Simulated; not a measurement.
# Charge state +2 of V_Se in CdSe (F-43m)

One charge state (+2) of a vacancy in CdSe (F-43m), run in a cell of 54 host atoms with 1 Se taken out.

Calculated with an electronic-structure code; plane-wave PAW DFT, r2SCAN; relaxation and single points of a defect supercell at fixed charge in a uniform background.

## Step 1: The starting structure

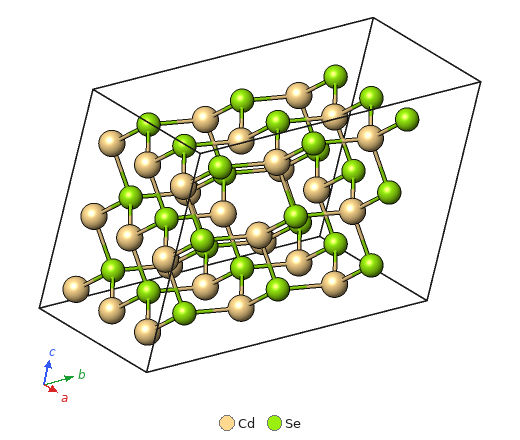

Start, viewed slightly off an axis; cadmium orange, selenium green.

The cell holds 53 atoms: 27 Cd and 26 Se. Its edges and angles: a = 13.013 Å, b = 13.013 Å, c = 13.013 Å, α = 60.0°, β = 60.0°, γ = 60.0°. It derives from CdSe (space group F-43m). Nearest the centre at fractional (0.417, 0.417, 0.417): Cd32 at 2.66 Å, Cd28 at 2.66 Å, Cd27 at 2.66 Å, Cd44 at 2.66 Å, Se24 at 4.34 Å, Se16 at 4.34 Å, Se10 at 4.34 Å, Se12 at 4.34 Å. The cell carries charge +2.

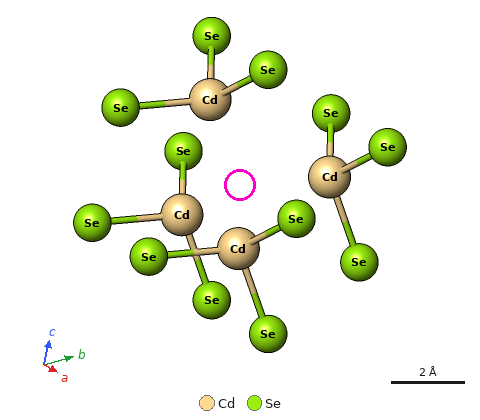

The atoms within 5 Å of the centre. A ring marks the centre wherever it is empty.

As a file:

```xyz
53
Lattice="0.0000 9.2014 9.2014 9.2014 0.0000 9.2014 9.2014 9.2014 0.0000" Properties=species:S:1:pos:R:3 pbc="T T T"
Cd    0.0000    0.0000    0.0000
Se    1.5336    1.5336    1.5336
Cd    3.0671    3.0671    0.0000
Se    4.6007    4.6007    1.5336
Cd    6.1343    6.1343    0.0000
Se    7.6678    7.6678    1.5336
Cd    3.0671    0.0000    3.0671
Se    4.6007    1.5336    4.6007
Cd    6.1343    3.0671    3.0671
Se    7.6678    4.6007    4.6007
Cd    9.2014    6.1343    3.0671
Se   10.7350    7.6678    4.6007
Cd    6.1343    0.0000    6.1343
Se    7.6678    1.5336    7.6678
Cd    9.2014    3.0671    6.1343
Se   10.7350    4.6007    7.6678
Cd   12.2685    6.1343    6.1343
Se   13.8021    7.6678    7.6678
Cd    0.0000    3.0671    3.0671
Se    1.5336    4.6007    4.6007
Cd    3.0671    6.1343    3.0671
Se    4.6007    7.6678    4.6007
Cd    6.1343    9.2014    3.0671
Se    7.6678   10.7350    4.6007
Cd    3.0671    3.0671    6.1343
Se    4.6007    4.6007    7.6678
Cd    6.1343    6.1343    6.1343
Cd    9.2014    9.2014    6.1343
Se   10.7350   10.7350    7.6678
Cd    6.1343    3.0671    9.2014
Se    7.6678    4.6007   10.7350
Cd    9.2014    6.1343    9.2014
Se   10.7350    7.6678   10.7350
Cd   12.2685    9.2014    9.2014
Se   13.8021   10.7350   10.7350
Cd    0.0000    6.1343    6.1343
Se    1.5336    7.6678    7.6678
Cd    3.0671    9.2014    6.1343
Se    4.6007   10.7350    7.6678
Cd    6.1343   12.2685    6.1343
Se    7.6678   13.8021    7.6678
Cd    3.0671    6.1343    9.2014
Se    4.6007    7.6678   10.7350
Cd    6.1343    9.2014    9.2014
Se    7.6678   10.7350   10.7350
Cd    9.2014   12.2685    9.2014
Se   10.7350   13.8021   10.7350
Cd    6.1343    6.1343   12.2685
Se    7.6678    7.6678   13.8021
Cd    9.2014    9.2014   12.2685
Se   10.7350   10.7350   13.8021
Cd   12.2685   12.2685   12.2685
Se   13.8021   13.8021   13.8021
```

Screening for the image-charge correction: ε∞ = 8.43, ε0 = 12.20, computed on the host (DFPT, PBEsol, on the r2SCAN cell), and a cell off the functional's own equilibrium shifts the ionic part.

The cell's shortest repeat is 13.0 Å.

## Step 2: Relaxing the atoms, r2SCAN

Each atom starts 0.05 Å or so off its site in a random direction: a symmetric start keeps its symmetry, and would miss off-centre moves and Jahn–Teller distortions. Forces are taken at one point at (¼, ¼, ¼). The cell holds 2 electrons fewer than the neutral one, with a uniform background that keeps it neutral on the whole.

qp2.relax/input.yaml

```yaml
crystal:
  lattice:
    - [0.0, 3.06713685, 3.06713685]
    - [3.06713685, 0.0, 3.06713685]
    - [3.06713685, 3.06713685, 0.0]
  atoms:
    - { symbol: Cd, position: [0.0, 0.0, 0.0] }
    - { symbol: Se, position: [0.25, 0.25, 0.25] }
  supercell: [3, 3, 3]
  defects: [{ vacancy: 27 }]
total_charge: 2
basis:
  ecutwfc: 500
  xc_grid: 2
hamiltonian:
  xc: r2scan
  pseudopotentials: { kind: paw, paw: { folder: soft_1 } }
kpoints:
  mp_grid: { grid: [1, 1, 1], shift: [0.25, 0.25, 0.25] }
scf:
  occupations: { method: fixed }
  max_iter: 60
output:
  forces: true
  charged_corrections: { epsilon: 8.43, static_epsilon: 12.2 }
relax:
  f_tol: 0.02
  max_steps: 80
  random_displacement: { amplitude: 0.05, seed: 796 }
checkpoint:
  write: "../qp2.relax.run"
  compress: false
  write_wavefunctions: true
  write_every: 100000
```

Started as:

```console
$ dft run input.yaml --threads 32 --pin off --max-ram 56524MiB --backend cuda --events-out ev --progress --plain --runs-dir out --max-vram 78GiB
```

The program printed:

```text
Engine: dft, aarch64-unknown-linux-gnu
[...]
Pseudopotential: Cd, paw, valence charge 20, recommended cutoff 500 eV (meta_gga), soft_1/Cd.paw
Pseudopotential: Se, paw, valence charge 16, recommended cutoff 500 eV (meta_gga), soft_1/Se.paw
Functional definition: r2SCAN
[...]
Crystal: 53 atoms, lattice volume = 1558.092 Å³
Basis set: ecut = 500 eV, 39597 PW (Γ), exchange–correlation on 192×192×192 points (8 copies of the dense FFT grid, shifted against one another)
Bands: 573, of which v1, the nominal top of the filled ones, is band 477 counted from 1 (476 counted from 0)
[...]
k-points: 1
[...]
Functional: x = r2scan, c = r2scan; τ floored in thin density (d = 2e-4 eV/Å³)
[...]
SCF 1 converged in 8 iterations: F = -365723.910882 eV  dr2 = 7.84e-6
[...]
relax step   1: F+E_penalty+E_count = -365723.91088183 eV  Δ(F+E_penalty+E_count) = +0.000e0 eV  max|allowed force component| = 9.293e-1 eV/Å  Δτ_max = 0.0000 Å  (8 SCF iters, dr2 threshold 1.00e-5 eV [...]
[...]
SCF iter   2: F=—  HF=-365724.893302 eV  |F-HF|=—  |Δ(HF+E_count)|=    3.89e0  Δρ=2.90e-3  dr2=6.24e-2  dr2_τ=1.80e-2  ethr=1.62e-4  ⟨swp⟩=4.0  Hψ=1170  notcnv=0  defer=94
[...]
SCF iter   6: F=-365724.925515 eV  HF=-365724.925517 eV  |F-HF|=1.74e-6  |Δ(HF+E_count)|=   8.60e-8  Δρ=4.21e-5  dr2=3.90e-5  dr2_τ=6.83e-7  ethr=5.66e-9  ⟨swp⟩=2.0  Hψ=1977  notcnv=0
[...]
relax step   6: F+E_penalty+E_count = -365725.66708465 eV  Δ(F+E_penalty+E_count) = -3.587e-7 eV  max|allowed force component| = 1.724e-2 eV/Å  Δτ_max = 0.0000 Å  (3 SCF iters, accepted)
[...]
SCF 7 converged in 2 iterations: F = -365725.667085 eV  dr2 = 3.84e-8
[...]
SCF converged after 2 iterations
[...]
--- Relaxed structure (6 steps of the walk, 6 accepted, 0 SCFs on fresh bases) ---
[...]
```

It took 8.2 s on 1 × NVIDIA GB200 with 32 threads of Arm Neoverse V2, shared host; peak memory 2.7 GiB; 22 s of CPU time.

Step by step:

```
step  energy less that of the first step (eV)  largest force component (eV/Å)
   1                                   0.0000                          0.9293
   2                                  -1.0146                          0.4654
   3                                  -1.5019                          0.2649
   4                                  -1.7261                          0.0926
   5                                  -1.7562                          0.0173
   6                                  -1.7562                          0.0172
```

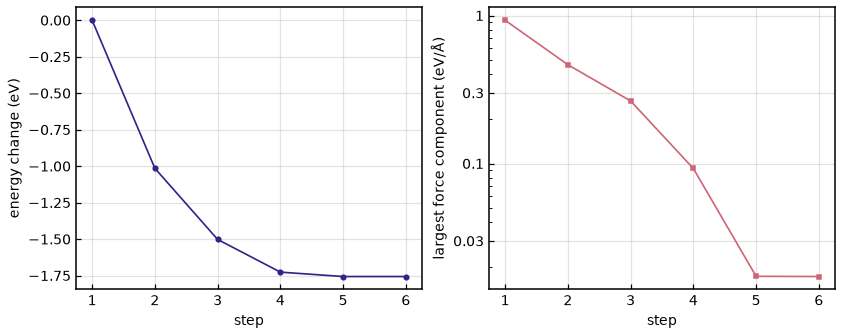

Energy and largest force along the relaxation.

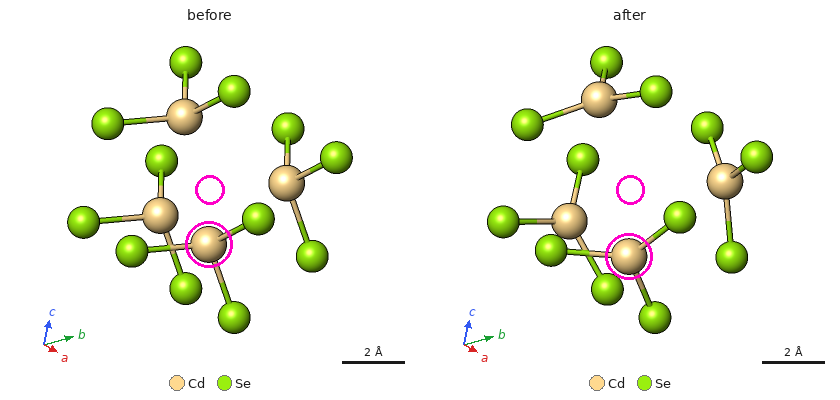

Before and after: the atoms that start within 5 Å of the centre. Cd44, which moves most, is ringed if it is among them. A ring with no atom in it marks the empty centre.

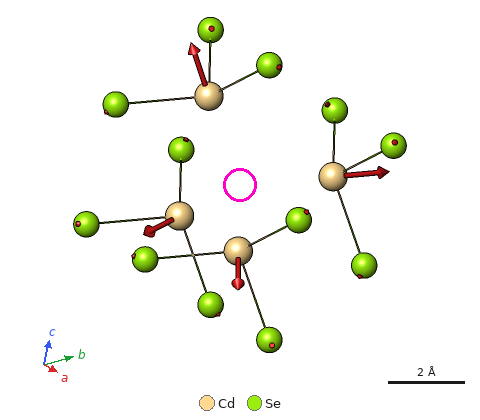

Displacements in the relaxation from the typed sites near the centre, exaggerated, the mean shift taken out; the longest in the cell stands for 0.63 Å. A ring marks the centre wherever it is empty.

The atoms that moved most (Å, from the sites as typed, ahead of the random displacement, the mean shift of all atoms taken out):

```
atom      dx      dy      dz  length
Cd44  -0.352   0.368   0.366   0.627
Cd28   0.366   0.364  -0.354   0.626
Cd32   0.363  -0.356   0.365   0.626
Cd27  -0.360  -0.356  -0.356   0.619
Cd46  -0.009   0.072  -0.009   0.073
Cd50  -0.009  -0.008   0.071   0.072
Cd34   0.069  -0.011  -0.010   0.070
Cd15  -0.015  -0.063   0.023   0.068
```

The largest force component ends at 0.0172 eV/Å, within the tolerance of 0.02 eV/Å. The energy fell by 1.76 eV, counted from the randomly displaced start.

The atoms nearest to the centre after the run:

```
atom  distance (Å)
Cd27         3.270
Cd44         3.282
Cd32         3.284
Cd28         3.286
Se43         4.348
Se39         4.351
Se31         4.353
Se24         4.353
Se10         4.355
Se16         4.355
Se26         4.357
Se12         4.359
Se22         4.360
Se33         4.364
Se29         4.367
Se45         4.368
```

## Step 3: Single point

Defect states can disperse in a cell of this size, so the energy is taken again at a 2×2×2 shifted mesh, on the relaxed structure. This run also reports how far each state near the gap is spread.

The sampling is now a 2×2×2 shifted mesh.

qp2.point/input.yaml

```yaml
crystal:
  checkpoint: "../qp2.relax.run"
  host: checkpoint
total_charge: 2
basis:
  ecutwfc: 500
  xc_grid: 2
hamiltonian:
  xc: r2scan
  pseudopotentials: { kind: paw, paw: { folder: soft_1 } }
kpoints:
  mp_grid: { grid: [2, 2, 2], shift: [0.5, 0.5, 0.5] }
scf:
  occupations: { method: fermi_dirac, width: 0.01 }
  max_iter: 60
output:
  forces: true
  eigenvalues: true
  charged_corrections:
    epsilon: 8.43
    static_epsilon: 12.2
    defect_position: [0.416667, 0.416667, 0.416667]
  eigenstates: { localisation: true }
  populations: true
  band_densities: [{ bands: [v1, v1] }, { bands: [c1, c1] }]
  write_density: true
  write_potential: true
  volumetric_format: npy
checkpoint:
  read: "../qp2.relax.run"
  write: "../qp2.point.run"
  compress: false
  write_wavefunctions: false
  write_every: 100000
```

The program printed:

```text
crystal.checkpoint: the structure is that of <dir>, a `relax` run, at its step 6: its result, under r2scan at a charge of 2 e; 53 atoms read, 0 with a starting moment; crystal.structure_sha256 for thi [...]
[...]
Crystal: 53 atoms, lattice volume = 1558.092 Å³
Basis set: ecut = 500 eV, 39597 PW (Γ), exchange–correlation on 192×192×192 points (8 copies of the dense FFT grid, shifted against one another)
Bands: 573, of which v1, the nominal top of the filled ones, is band 477 counted from 1 (476 counted from 0)
[...]
SCF iter   2: F=—  HF=-365727.682166 eV  |F-HF|=—  |Δ(HF+E_count)|=   9.28e-4  Δρ=7.87e-4  dr2=1.27e-2  dr2_τ=2.02e-4  ethr=5.35e-6  ⟨swp⟩=2.0  Hψ=2973  notcnv=0
[...]
SCF iter   6: F=—  HF=-365727.692474 eV  |F-HF|=—  |Δ(HF+E_count)|=   4.37e-6  Δρ=4.27e-6  dr2=4.23e-7  dr2_τ=1.10e-8  ethr=7.30e-10  ⟨swp⟩=2.0  Hψ=3768  notcnv=0
SCF iter   7: F=-365727.692474 eV  HF=-365727.692474 eV  |F-HF|=3.10e-8  |Δ(HF+E_count)|=   2.08e-7  Δρ=1.82e-6  dr2=8.76e-8  dr2_τ=2.39e-9  ethr=1.05e-11  ⟨swp⟩=11.0  Hψ=24888  notcnv=0
SCF 1 converged in 7 iterations: F = -365727.692474 eV  dr2 = 8.76e-8
[...]
SCF converged after 7 iterations
[...]
--- Löwdin populations: 53 sites ---
[...]
spilling = 0.004828 (of n_electrons = 954.000000)
--- Band densities, each state counted as filled ---
[...]
```

Elapsed: 6.9 s, on 1 × NVIDIA GB200 with 32 threads; peak memory 3.7 GiB; 77 s of CPU time.

In the SCF lines HF is the Harris–Foulkes energy and dr2 the Hartree energy of the density residual, in eV; the loop may stop once dr2 is under the threshold and the program's other checks hold. Hψ counts applications of the Hamiltonian.

Under r2SCAN at a 2×2×2 shifted mesh the largest force component on this structure is 0.05 eV/Å.

From eigenstates.tsv, first k-point; energies on the run's zero. The participation number counts the atoms that a state is spread over, of 53; bands count from 0.

```
spin  band  energy (eV)  occupation  participation  largest share on  share
both   471        5.895        2.00           26.8              Se51   0.08
both   472        5.912        2.00           34.4              Se39   0.04
both   473        6.051        2.00           36.6              Se14   0.05
both   474        6.051        2.00           36.6              Se37   0.04
both   475        6.383        2.00           32.1               Se8   0.05
both   476        6.383        2.00           32.1              Se49   0.05
both   477        7.973        0.00           50.6              Cd27   0.04
both   478        9.077        0.00           41.0              Cd27   0.07
both   479        9.150        0.00           23.0              Cd27   0.11
both   480        9.411        0.00           37.9              Cd27   0.08
both   481        9.433        0.00           27.5              Cd44   0.10
```

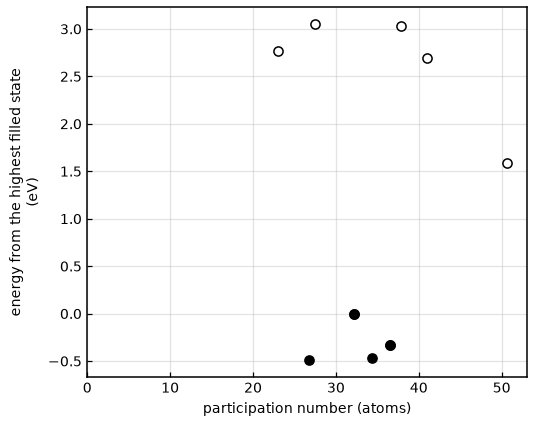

States next to the filling edge at the first k-point: energy against spread. Filled marks are occupied, open marks empty.

Under r2SCAN at the first k-point of a 2×2×2 shifted mesh, the highest filled state is spread over 32 of 53 atoms, and the lowest empty one, 1.59 eV above it, is spread over 51 of 53 atoms.

From the caveats of place-levels on the r2SCAN run of this state at a 2×2×2 shifted mesh, each cut to its opening words:

- charge +2: it parts from the run at its places by a charge that spreads by about 3.3 Å along one vector (1.8 Å or more is wide), by its potential at epsilon 8.43, taken [...]
- charge +2: its alignment with the host at atomic sites is doubtful: the mean over the far sites moves by -0.0819 eV from their farther parts to their nearer, more than [...]
- charge +2: its displacements don't fall off away from the defect: farther atoms stand 0.022 Å off the host's places

## Step 4: Results

| Property | Result |
| --- | --- |
| charge | +2 |
| total moment | none, the run has no spin polarisation |
| energy gained in the first finished relaxation of this state as set up | 1.76 eV, from the randomly displaced start |
| largest displacement from the ideal sites | 0.63 Å |
| atoms nearest to the centre | Cd 3.27, Cd 3.28, Cd 3.28, Cd 3.29, Se 4.35, Se 4.35, Se 4.35, Se 4.35, Se 4.36, Se 4.36, Se 4.36, Se 4.36, Se 4.36, Se 4.36 Å |
| highest filled state at the first k-point | spread over 32 of 53 atoms |
| lowest empty state at the first k-point | 1.59 eV above it, spread over 51 of 53 atoms |

**Reading.** At charge +2 the cell relaxes by 1.76 eV from its start (a figure that depends in part on that start) in its first finished relaxation; after the last one (r2SCAN) atoms stand up to 0.63 Å from the ideal sites; at the first k-point the highest filled state is spread over 32 of 53 atoms and the lowest empty one lies 1.59 eV above it. place-levels (r2SCAN) holds charge +2 at 0 μB, and puts (+2/+1) at 1.06 eV (with band filling) (no change of the lowest state) above the valence top, with a gap of 1.03 eV. The energy fell by 1.756 eV from the randomly displaced start; against the sites as typed, Cd44 ends farthest off, by 0.63 Å, once the mean shift is taken out. Against a neutral run at the same places, place-levels reads the difference in charge as wide (3.33 Å where it is widest against the cell, wide from 1.84 Å); the carrier so read can be that of either run. Keep in mind: r2SCAN makes the gap too small and tends to spread out bound carriers; spin–orbit coupling, which can matter with heavy atoms, is left out.

[Logs are printed without paths, hosts, clocks, repeated set-up lines and the standing remarks that a program may print on its own settings, such as how far it seeks lower states.]

[Hosts, paths, dates, database ids (printed as entryN), source tags and the programs' standing remarks are cut or masked in the printed files.]

[A defect's name tells the site on which it was built; relaxed atoms can leave that site.]

[For some hosts the program warned that the k-mesh of the response run may be too coarse for force constants and the static dielectric constant; such warnings are not shown here.]
